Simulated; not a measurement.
**WS2 (Tungstenite): band edges, effective masses and transport**

Wanted: the gap, valleys, effective masses and constant-relaxation-time transport of WS2 (Tungstenite).

Main program and level: unnamed code; DFT PBEsol+D4, scalar-relativistic, plane waves, PAW; PAW set soft_1.

## 1. Set-up

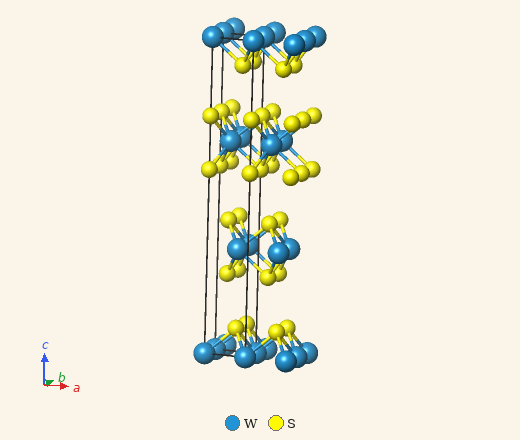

The starting structure, seen slightly off an axis (tungsten blue, sulfur yellow). 2×2×1 cells are drawn. This picture shows the conventional cell, with its axes. Bonds to atoms that aren't drawn are left out. Some periodic images of atoms are drawn too.

## 2. A first look on a coarse mesh

A coarse mesh with broad smearing shows cheaply whether there is a gap and how far the cell is from rest. The later settings follow from it.

input.yaml

```yaml
crystal:
  lattice:
    - [1.579, 0.911636, 6.163333]
    - [-1.579, 0.911636, 6.163333]
    - [0.0, -1.823272, 6.163333]
  atoms:
    - { symbol: W, position: [1.0, 0.0, 0.0] }
    - { symbol: S, position: [0.7503, 0.7503, 0.7503] }
    - { symbol: S, position: [0.581, 0.581, 0.581] }
kpoints:
  mp_grid: { grid: [6, 6, 6] }
hamiltonian:
  xc: pbesol
  dispersion: d4
  pseudopotentials: { kind: paw, paw: { folder: soft_1 }, xc_functional: pbe }
scf:
  occupations: { method: gaussian, width: 0.1 }
output:
  forces: true
  stress: true
  eigenvalues: true
```

Launch:

```bash
$ dft run input.yaml --threads 4 --pin off --max-ram 10240MiB --backend cpu --events-out ev --progress --plain --runs-dir out
```

Numbers of over 12 decimals in the logs are rounded to 6 here.

Log:

```text
basis.fft_grid_basis auto: the FFT boxes are laid along the combinations [[1, 0, -1], [0, 1, -1], [0, 0, 1]] of the cell's own vectors, 3.158, 3.158 and 6.427 Å long. The dense box has 24×24×45 points. Along the cell's own vectors, as sized, it would have 45×45×45, 3.52 times as many. Of the 6 symmetry operations that the crystal satisfies within crystal.symmetry.tolerance (time reversal apart; of a slab, those that  [...]
Engine: dft, aarch64-unknown-linux-gnu
Pseudopotentials: kind: paw
Pseudopotential: W, paw, valence charge 14, recommended cutoff 420 eV (normal), soft_1/W.paw
Pseudopotential: S, paw, valence charge 6, recommended cutoff 420 eV (normal), soft_1/S.paw
Functional definition: PBEsol
  exchange = pbesol_x
  correlation = pbesol_c
Crystal: 3 atoms, lattice volume = 53.232 Å³
Basis set: ecut = 420 eV, 1011 PW (Γ), FFT grids on a1−a3, a2−a3, a3, exchange–correlation on 48×48×90 points (8 copies of the dense FFT grid, shifted against one another)
Bands: 17, of which v1, the nominal top of the filled ones, is band 13 counted from 1 (12 counted from 0)
Symmetry: 6 space group operations
Space group: R3m (ITA 160), of the structure as read, at distance tolerance 3.8e-5 Å
k-points: 32 of 216 (time reversal used)
Non-local potential: W, projectors of the file, l = 0: 3, l = 1: 2, l = 2: 2, l = 3: 1
Non-local potential: S, projectors of the file, l = 0: 2, l = 1: 2, l = 2: 1
PAW form: soft (Blöchl's): semilocal exchange-correlation on the pseudo side does not see the compensation charge
PAW frozen core: W, regenerated for the run's functional, and the local potential with it (the file was generated under x = pbe(κ = 0.804, μ = 0.219515), c = pbe(β = 0.066725))
PAW frozen core: S, regenerated for the run's functional, and the local potential with it (the file was generated under x = pbe(κ = 0.804, μ = 0.219515), c = pbe(β = 0.066725))
PAW one-centre angular grid: W, 590 points (default); XC on 64 Gauss nodes
PAW one-centre angular grid: S, 110 points (default); XC on 64 Gauss nodes
Initial density: superposition of atomic densities (chi_scale 0.1, normalization cell, long waves kept (reshape's long-wave potential 0.03 eV rms))
Initial wavefunctions: pseudopotential atomic-orbital guess
Functional: x = pbesol(κ = 0.804, μ = 0.123457), c = pbesol(β = 0.046)
SCF iter   1: F=—  HF=-12031.308143 eV  |F-HF|=—  |Δ(HF+E_count)|=         —  Δρ=4.07e-2  dr2=1.55e0  ethr=3.10e-3  ⟨swp⟩=6.1  Hψ=3307  notcnv=0
preconditioner: auto → none  [insulator: Δε(μ)=0.808 eV  Ē_g=8.954 eV  σ=0.100 eV  W_gap=1.00  n_scr=16 (ndim 8)  ℏωp=21.6 eV  f_vac=0.001  D(μ)=0.00/eV (n_scr^D=0)  ε∞_Penn≈6.8]
SCF iter   2: F=—  HF=-12030.894944 eV  |F-HF|=—  |Δ(HF+E_count)|=   4.13e-1  Δρ=1.77e-2  dr2=1.99e-1  ethr=3.10e-3  ⟨swp⟩=3.1  Hψ=1233  notcnv=0
SCF iter   3: F=—  HF=-12030.855629 eV  |F-HF|=—  |Δ(HF+E_count)|=   3.93e-2  Δρ=9.28e-3  dr2=2.43e-2  ethr=7.66e-4  ⟨swp⟩=2.6  Hψ=880  notcnv=0
SCF iter   4: F=—  HF=-12030.850322 eV  |F-HF|=—  |Δ(HF+E_count)|=   5.31e-3  Δρ=1.09e-3  dr2=8.51e-4  ethr=9.36e-5  ⟨swp⟩=2.3  Hψ=775  notcnv=0
SCF iter   5: F=—  HF=-12030.850206 eV  |F-HF|=—  |Δ(HF+E_count)|=   1.16e-4  Δρ=1.66e-4  dr2=1.70e-5  ethr=3.27e-6  ⟨swp⟩=2.5  Hψ=849  notcnv=0
SCF iter   6: F=—  HF=-12030.850211 eV  |F-HF|=—  |Δ(HF+E_count)|=   5.26e-6  Δρ=3.90e-5  dr2=6.25e-7  ethr=6.53e-8  ⟨swp⟩=2.5  Hψ=1001  notcnv=0
SCF iter   7: F=-12030.850211 eV  HF=-12030.850211 eV  |F-HF|=8.07e-9  |Δ(HF+E_count)|=   2.01e-8  Δρ=1.26e-5  dr2=5.71e-8  ethr=3.85e-10  ⟨swp⟩=8.3  Hψ=3179  notcnv=0
SCF 1 converged in 7 iterations: F = -12030.850211 eV  dr2 = 5.71e-8
  greatest PAW one-centre occupation: 0.999 electrons in one spin orbital (limit 2), on the W atom at site 0 (counted from 0), in its partial waves of l = 0
SCF converged after 7 iterations
Free energy (F): -12030.850211 eV
Harris-Foulkes:  -12030.850211 eV  (|F-HF|=8.07e-9)
Internal energy: -12030.850211 eV  (E = F + TS)
E sigma→0 (E₀):  -12030.850211 eV
Fermi energy:    12.080406 eV
--- Per-component energies (eV) ---
  E_band       = -190.436840
  E_kinetic    = 634.634057
  E_local      = -1712.603498  (includes V_loc(G=0)·N_el)
  E_nonlocal   = 46.857800
  E_hartree    = 710.815351
  E_xc         = -442.770462
  E_vxc        = -397.441809  (∫ρ·V_xc dr)
  E_paw        = -9635.679323  (= ΣΔE_a)
  E_vpaw       = -183.513482  (= ΣTr[D̂ρ^β])
  E_aug_tail   = 0.000155  (compensation charges beyond the density's cutoff)
  E_ewald      = -1631.679540
  E_disp       = -0.770509  (pairwise vdW)
  E_core_change = 0.345757  (= ΣΔE_core)
  E_smearing   = -0.000000  (= −TS)
  E_closure    = 0.000000  (closes the sum)
  Σ components = -12030.850211   (vs F -12030.850211, Δ=0.00e0)
--- Forces (eV/Å), atoms counted from 1 ---
  atom   1  W      0.00000000    -0.00000000    -0.59877030
  atom   2  S      0.00000000     0.00000000     0.25201585
  atom   3  S     -0.00000000    -0.00000000     0.34671764
  max |Σ_I F_I| component: 3.68e-5 eV/Å
--- Stress (GPa, compression-positive) ---
       -3.139745       0.000000       0.000000
        0.000000      -3.139745       0.000000
        0.000000       0.000000      -2.127991
  P = ⅓ Tr σ = -2.8025 GPa (-28.025 kbar)
--- Band table (eV; the first three rows and the last of 32) ---
  k-point 0: bands = [... 9 lower, 9.3022, 9.3022, 10.0356, 10.3650, 13.7782, 13.7782, 14.1425, 14.1425]
  k-point 1: bands = [... 9 lower, 8.4636, 8.7027, 10.0346, 10.3680, 13.0967, 13.7769, 13.9627, 14.5199]
  k-point 2: bands = [... 9 lower, 7.7731, 9.2698, 9.4003, 9.6605, 13.2658, 13.6173, 14.8883, 15.2857]
  k-point 31: bands = [... 9 lower, 8.0287, 9.3346, 9.3346, 11.6023, 13.8940, 13.8940, 13.9810, 13.9810]
```

Run time: 1 s. Hardware: 4 threads of Arm Neoverse V1, shared host; peak memory 0.33 GiB; 3.4 s of CPU time.

This step gave:

- free energy: -12030.8502 eV
- pressure: -2.802 GPa
- energy per atom: -4010.2834 eV
- volume per atom: 17.74 Å³/atom
- VBM k: -0.5, -0.5, -0.5
- CBM k: 0, 0.1667, -0.1667
- gap on the ground-state mesh: 0.9742 eV
- direct gap on the ground-state mesh: 1.886 eV

Force by atom:

```
atom  x (eV/Å)  y (eV/Å)  z (eV/Å)   size
  W1     0.000     0.000    -0.599  0.599
  S2     0.000     0.000     0.252  0.252
  S3     0.000     0.000     0.347  0.347
```

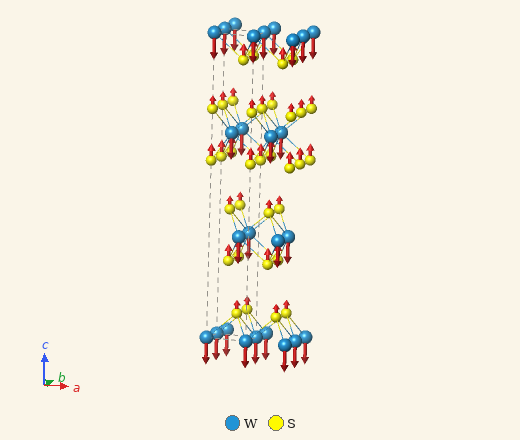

Force as arrows, the longest 0.599 eV/Å. Bonds to atoms that aren't drawn are left out. 2×2×1 conventional cells are drawn. Some periodic images of atoms are drawn too.

The cell starts stretched (-2.8 GPa), and the mesh shows a gap of 0.97 eV.

## 3. Relaxing the structure

Band edges move by tens of meV for each per cent of volume, so cell and ions are relaxed before anything is read from the bands.

input.yaml, the sections that differ from step 2:

```yaml
kpoints:
  mp_grid: { grid: [12, 12, 12] }
scf:
  occupations: { method: gaussian, width: 0.02 }
output:
  forces: true
  stress: true
  eigenvalues: true
  write_density: true
  write_potential: true
  elf: true
  volumetric_format: npy
relax:
  adjacent_minimum: "off"
  f_tol: 0.005
  max_steps: 80
  cell: { stress_tol: 0.05 }
# crystal, hamiltonian: as in step 2
```

Log:

```text
[...]
Crystal: 3 atoms, lattice volume = 53.232 Å³
Basis set: ecut = 420 eV, 1011 PW (Γ), FFT grids on a1−a2, a2, −a2+a3, exchange–correlation on 48×90×48 points (8 copies of the dense FFT grid, shifted against one another)
Bands: 17, of which v1, the nominal top of the filled ones, is band 13 counted from 1 (12 counted from 0)
Symmetry: 6 space group operations
[...]
k-points: 189 of 1728 (time reversal used)
[...]
SCF iter   1: F=—  HF=-12031.310632 eV  |F-HF|=—  |Δ(HF+E_count)|=         —  Δρ=4.07e-2  dr2=1.55e0  ethr=3.10e-3  ⟨swp⟩=6.4  Hψ=20132  notcnv=0
[...]
SCF iter   7: F=-12030.851957 eV  HF=-12030.851957 eV  |F-HF|=7.29e-9  |Δ(HF+E_count)|=   5.26e-8  Δρ=1.29e-5  dr2=5.80e-8  ethr=3.85e-10  ⟨swp⟩=13.3  Hψ=28441  notcnv=0
SCF 1 converged in 7 iterations: F = -12030.851957 eV  dr2 = 5.80e-8
[...]
relax step   1: F+E_penalty+E_count = -12030.85195665 eV  Δ(F+E_penalty+E_count) = +0.000e0 eV  max|allowed force component| = 6.005e-1 eV/Å  Δτ_max = 0.0000 Å  P = -2.805 GPa  Ω = 53.232 Å³  (7 SCF iters, dr2 threshold 1.00e-7 eV, accepted)
Crystal: 3 atoms, lattice volume = 48.849 Å³
Basis set: ecut = 420 eV, 967 PW (Γ), FFT grids on a1−a2, a2, −a2+a3, exchange–correlation on 48×90×48 points (8 copies of the dense FFT grid, shifted against one another)
[...]
iter 1 solved again at ethr=2.43e-4 eV; its pass at ethr=3.10e-3 eV (dr2=6.31e-2 eV) is discarded
[...]
SCF iter   6: F=-12030.845651 eV  HF=-12030.845651 eV  |F-HF|=8.52e-9  |Δ(HF+E_count)|=   3.28e-8  Δρ=8.90e-6  dr2=2.71e-8  ethr=1.15e-9  ⟨swp⟩=12.9  Hψ=27777  notcnv=0
SCF 2 converged in 6 iterations: F = -12030.845651 eV  dr2 = 2.71e-8
relax step   2: F+E_penalty+E_count = -12030.84565086 eV  Δ(F+E_penalty+E_count) = +6.306e-3 eV  max|allowed force component| = 3.344e-1 eV/Å  Δτ_max = 0.0988 Å  P = +2.774 GPa  Ω = 48.849 Å³  energy of the carried Pulay correction = +1.471e-3 eV  (6 SCF iters, dr2 threshold 3.00e-7 eV, rejected (line search))
Crystal: 3 atoms, lattice volume = 51.427 Å³
Basis set: ecut = 420 eV, 999 PW (Γ), FFT grids on a1−a2, a2, −a2+a3, exchange–correlation on 48×90×48 points (8 copies of the dense FFT grid, shifted against one another)
[...]
SCF iter   9: F=-12030.874264 eV  HF=-12030.874264 eV  |F-HF|=1.09e-11  |Δ(HF+E_count)|=  1.66e-10  Δρ=1.52e-7  dr2=1.11e-11  ethr=1.00e-12  ⟨swp⟩=8.5  Hψ=19124  notcnv=0
SCF 3 converged in 9 iterations: F = -12030.874264 eV  dr2 = 1.11e-11
relax step   3: F+E_penalty+E_count = -12030.87426445 eV  Δ(F+E_penalty+E_count) = -2.231e-2 eV  max|allowed force component| = 1.108e-1 eV/Å  Δτ_max = 0.0396 Å  P = -0.636 GPa  Ω = 51.427 Å³  energy of the carried Pulay correction = +5.906e-4 eV  (9 SCF iters, accepted)
[...]
relax step   4: F+E_penalty+E_count = -12030.87664165 eV  Δ(F+E_penalty+E_count) = -2.377e-3 eV  max|allowed force component| = 3.068e-2 eV/Å  Δτ_max = 0.0243 Å  P = +0.070 GPa  Ω = 50.558 Å³  energy of the carried Pulay correction = +8.825e-4 eV  (6 SCF iters, dr2 threshold 3.00e-7 eV, accepted)
[...]
relax step   5: F+E_penalty+E_count = -12030.87666028 eV  Δ(F+E_penalty+E_count) = -1.863e-5 eV  max|allowed force component| = 2.799e-2 eV/Å  Δτ_max = 0.0050 Å  P = +0.167 GPa  Ω = 50.676 Å³  energy of the carried Pulay correction = +8.426e-4 eV  (6 SCF iters, accepted)
[...]
relax step   6: F+E_penalty+E_count = -12030.87669600 eV  Δ(F+E_penalty+E_count) = -3.572e-5 eV  max|allowed force component| = 4.720e-4 eV/Å  Δτ_max = 0.0014 Å  P = -0.004 GPa  Ω = 50.681 Å³  energy of the carried Pulay correction = +8.410e-4 eV  (6 SCF iters, dr2 threshold 1.45e-7 eV, accepted)
[...]
SCF iter   1: F=—  HF=-12030.875928 eV  |F-HF|=—  |Δ(HF+E_count)|=         —  Δρ=8.41e-5  dr2=4.86e-7  ethr=1.45e-6  ⟨swp⟩=3.1  Hψ=28462  notcnv=0
eigensolver tolerance schedule: the retry pair's looser diagonalisation over-reported the residual by 774.10 of it (diagonalisation noise at 0.57 of the residual, at the tolerance the schedule requests for it); recorded, not acted on — ethr = c·dr2/N_el stays at c = 1.0e-1
[...]
SCF iter   2: F=—  HF=-12030.875930 eV  |F-HF|=—  |Δ(HF+E_count)|=   1.94e-6  Δρ=4.11e-5  dr2=1.37e-7  ethr=1.87e-9  ⟨swp⟩=3.5  Hψ=7172  notcnv=0
[...]
SCF iter   6: F=-12030.875930 eV  HF=-12030.875930 eV  |F-HF|=5.46e-12  |Δ(HF+E_count)|=  1.82e-11  Δρ=7.97e-8  dr2=8.37e-12  ethr=1.00e-12  ⟨swp⟩=7.7  Hψ=17438  notcnv=0
SCF 7 converged in 6 iterations: F = -12030.875930 eV  dr2 = 8.37e-12
relax step   7: F+E_penalty+E_count = -12030.87593048 eV  Δ(F+E_penalty+E_count) = +7.655e-4 eV  max|allowed force component| = 2.639e-4 eV/Å  Δτ_max = 0.0000 Å  P = -0.010 GPa  Ω = 50.681 Å³  stress off target by 1.92e-2 GPa  SCF on the basis re-selected at this cell (its energy is not comparable with the rows above)  (6 SCF iters)
basis re-selected at this cell: Δ(F+E_penalty+E_count) = +7.655e-4 eV, ΔP = -0.006 GPa vs the last step (what re-selecting the basis moved, of the pressure what is left beyond the Pulay correction that the steps carried, after the strain that the cell walked since its last selection, with what the two solves' SCF thresholds leave and, on support functions, any second-order correction that the steps lacked; it is no m [...]
SCF converged after 6 iterations
Free energy (F): -12030.875930 eV
[...]
Internal energy: -12030.875930 eV  (E = F + TS)
E sigma→0 (E₀):  -12030.875930 eV
Fermi energy:    12.952465 eV
[...]
--- Forces (eV/Å), atoms counted from 1 ---
  atom   1  W     -0.00000000    -0.00000000     0.00003219
  atom   2  S      0.00000000     0.00000000    -0.00026392
  atom   3  S      0.00000000    -0.00000000     0.00023169
  max |Σ_I F_I| component: 4.13e-8 eV/Å
--- Stress (GPa, compression-positive) ---
       -0.005741       0.000000      -0.000000
        0.000000      -0.005741      -0.000000
       -0.000000      -0.000000      -0.019243
  P = ⅓ Tr σ = -0.0102 GPa (-0.102 kbar)
--- Band table (eV; the first three rows and the last of 189) ---
  k-point 0: bands = [... 9 lower, 10.1611, 10.1611, 11.0167, 11.1707, 14.6662, 14.6662, 15.0353, 15.0353]
  k-point 1: bands = [... 9 lower, 9.7200, 9.9631, 10.9870, 11.3343, 14.5769, 14.7000, 14.8463, 14.9724]
  k-point 2: bands = [... 9 lower, 9.3735, 9.5080, 10.9064, 11.1845, 13.9561, 14.6994, 14.8899, 15.3792]
  k-point 188: bands = [... 9 lower, 8.8815, 10.2160, 10.2160, 12.5457, 14.7667, 14.7667, 14.8641, 14.8641]
--- Relaxed structure (6 steps of the walk, 5 accepted, 1 SCFs on fresh bases) ---
  F+E_penalty+E_count = -12030.87593048 eV   max|allowed force component| = 2.639e-4 eV/Å   (the final SCF, on the basis selected at the relaxed cell)
  cell:  # Å, volume = 50.6807 Å³
    - [1.565585, 0.903891, 5.968959]
    - [-1.565585, 0.903891, 5.968959]
    - [0, -1.807782, 5.968959]
  atoms:
    - { symbol: W, position: [0.999349, -0.00065148, -0.00065148] }
    - { symbol: S, position: [0.753567, 0.753567, 0.753567] }
    - { symbol: S, position: [0.578385, 0.578385, 0.578385] }
```

Elapsed: 37 s, on 4 threads; peak memory 0.53 GiB; 2.4 min of CPU time.

Step by step:

```csv
step,energy less that of the first step (eV),largest force component (eV/Å),pressure (GPa),volume (Å³)
1,0.0000,0.6005,-2.81,53.23
2,0.0063,0.3344,2.77,48.85
3,-0.0223,0.1108,-0.64,51.43
4,-0.0247,0.0307,0.07,50.56
5,-0.0247,0.0280,0.17,50.68
6,-0.0247,0.0005,0.00,50.68
7*,-0.0240,0.0003,-0.01,50.68
```

Relaxation steps marked * repeat the geometry before them on a plane-wave basis chosen anew for their cell, so energy and pressure can jump there. Relaxation step 2 was tried and not accepted.

Forces are held to the 6 operations that the run works with; a distortion that breaks them can't arise in this run.

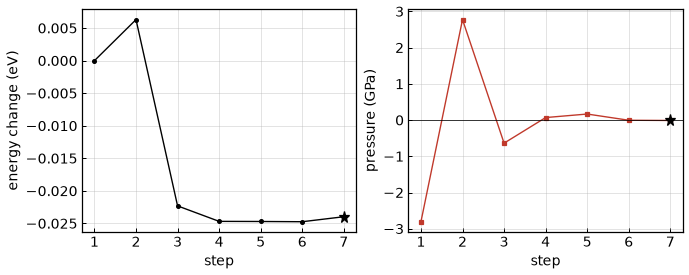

Energy and pressure along the relaxation. Stars mark steps on a basis chosen anew.

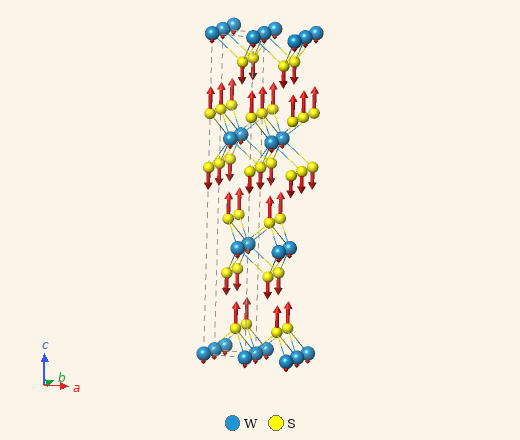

Displacements in the relaxation, exaggerated, measured against the changing cell; the longest in the cell stands for 0.06 Å. Bonds to atoms that aren't drawn are left out. 2×2×1 conventional cells are drawn. Some periodic images of atoms are drawn too.

```
conventional cell, symmetrised  before   after  change
                         a (Å)   3.158   3.131  -0.8 %
                         b (Å)   3.158   3.131  -0.8 %
                         c (Å)  18.490  17.907  -3.2 %
              volume (Å³/atom)   17.74   16.89  -4.8 %
```

The atoms that moved most (Å, as changes of fractional coordinates times the final cell):

| atom | dx | dy | dz | length |
| --- | --- | --- | --- | --- |
| S2 | 0.000 | 0.000 | 0.058 | 0.058 |
| S3 | 0.000 | 0.000 | -0.047 | 0.047 |
| W1 | 0.000 | 0.000 | -0.012 | 0.012 |

Final coordinates:

```
W S
1.0
     1.56558    0.90389    5.96896
    -1.56558    0.90389    5.96896
     0.00000   -1.80778    5.96896
W S
1 2
Direct
  0.99935 0.99935 0.99935
  0.75357 0.75357 0.75357
  0.57838 0.57838 0.57838
```

Numbers from this step:

```
free energy                         : -12030.8759 eV
pressure                            : -0.01024 GPa
energy per atom                     : -4010.2920 eV
volume per atom                     : 16.89 Å³/atom
gap on the ground-state mesh        : 0.8143 eV
direct gap on the ground-state mesh : 1.991 eV
```

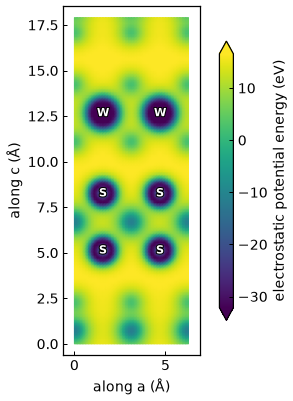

Electrostatic potential energy in the ac plane of the conventional cell at fractional y = 0.000, with atoms of W and S within 0.2 Å of it. With pseudopotentials it is smooth inside the atoms' cores, unlike the true potential. The map starts off the cell's origin, so that atoms lie inside it.

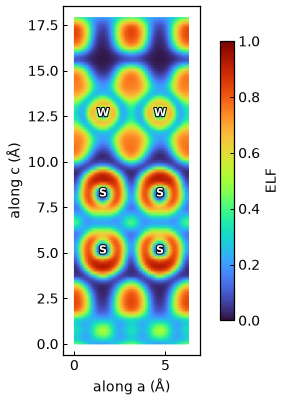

ELF in the ac plane of the conventional cell at fractional y = 0.000, with atoms of W and S within 0.2 Å of it. It is the smooth field of the valence electrons, not physical close to the nuclei. The map starts off the cell's origin, so that atoms lie inside it.

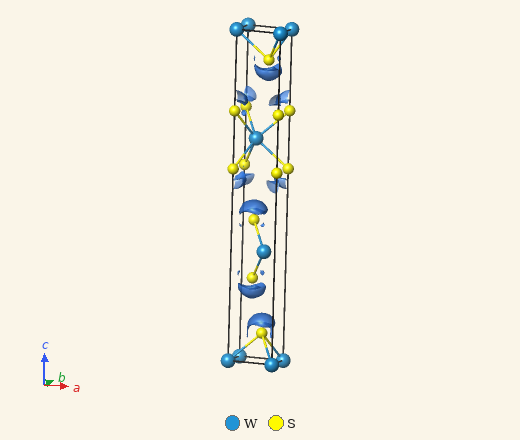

Surface of ELF = 0.85. Bonds to atoms that aren't drawn are left out.

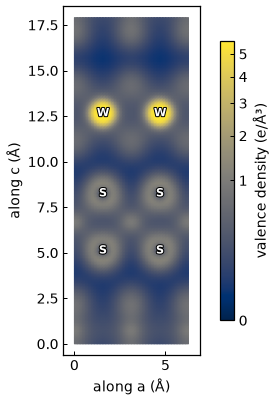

Valence density in the ac plane of the conventional cell at fractional y = 0.000, with atoms of W and S within 0.2 Å of it. It is the smooth field of the valence electrons, not physical close to the nuclei. The map starts off the cell's origin, so that atoms lie inside it. The colour scale is stretched toward low values.

## 4. Tighter thresholds

The runs that follow take small differences, which need a base closer to rest than an ordinary relaxation gives.

input.yaml, the sections that differ from step 3:

```yaml
crystal:
  lattice:
    - [1.5655849671, 0.9038909022, 5.9689590239]
    - [-1.5655849671, 0.9038909022, 5.9689590239]
    - [0.0, -1.8077818043, 5.9689590239]
  atoms:
    - { symbol: W, position: [0.9993485198, -0.0006514802, -0.0006514802] }
    - { symbol: S, position: [0.7535668109, 0.7535668109, 0.7535668109] }
    - { symbol: S, position: [0.5783846693, 0.5783846693, 0.5783846693] }
scf:
  occupations: { method: fixed }
output:
  forces: true
  stress: true
  eigenvalues: true
relax:
  adjacent_minimum: "off"
  f_tol: 0.001
  max_steps: 60
  cell: { stress_tol: 0.01 }
# kpoints, hamiltonian: as in step 3
```

Log:

```text
[...]
Crystal: 3 atoms, lattice volume = 50.681 Å³
Basis set: ecut = 420 eV, 997 PW (Γ), FFT grids on a1−a3, a2−a3, a3, exchange–correlation on 48×48×90 points (8 copies of the dense FFT grid, shifted against one another)
Bands: 17, of which v1, the nominal top of the filled ones, is band 13 counted from 1 (12 counted from 0)
Symmetry: 6 space group operations
[...]
--- Relaxed structure (2 steps of the walk, 2 accepted, 1 SCFs on fresh bases) ---
[...]
cell:  # Å, volume = 50.6612 Å³
    - [1.565547, 0.903869, 5.966955]
    - [-1.565547, 0.903869, 5.966955]
    - [0, -1.807738, 5.966955]
  atoms:
    - { symbol: W, position: [0.999349, -0.000651449, -0.000651449] }
    - { symbol: S, position: [0.753597, 0.753597, 0.753597] }
    - { symbol: S, position: [0.578355, 0.578355, 0.578355] }
[key lines of the parts left out:]
SCF converged after 10 iterations
Free energy (F): -12030.875929 eV
Fermi energy:    12.554109 eV
P = ⅓ Tr σ = 0.0026 GPa (0.026 kbar)
```

Wall time 14 s (4 threads); peak memory 0.5 GiB; 56 s of CPU time.

Little changed from the start: no atom moved by 0.005 Å and no cell edge by 0.1 %.

Numbers from this step:

* pressure: 0.002590 GPa
* gap on the ground-state mesh: 0.8125 eV

[end of part 1 of 3]

[Launcher and loader lines and one remark on files are left out of these logs.]

[Logs are printed without paths, hosts, clocks, repeated set-up lines and the standing remarks that a program may print on its own settings, such as how far it seeks lower states.]

[Hosts, paths, dates, database ids (printed as entryN), source tags and the programs' standing remarks are cut or masked in the printed files.]
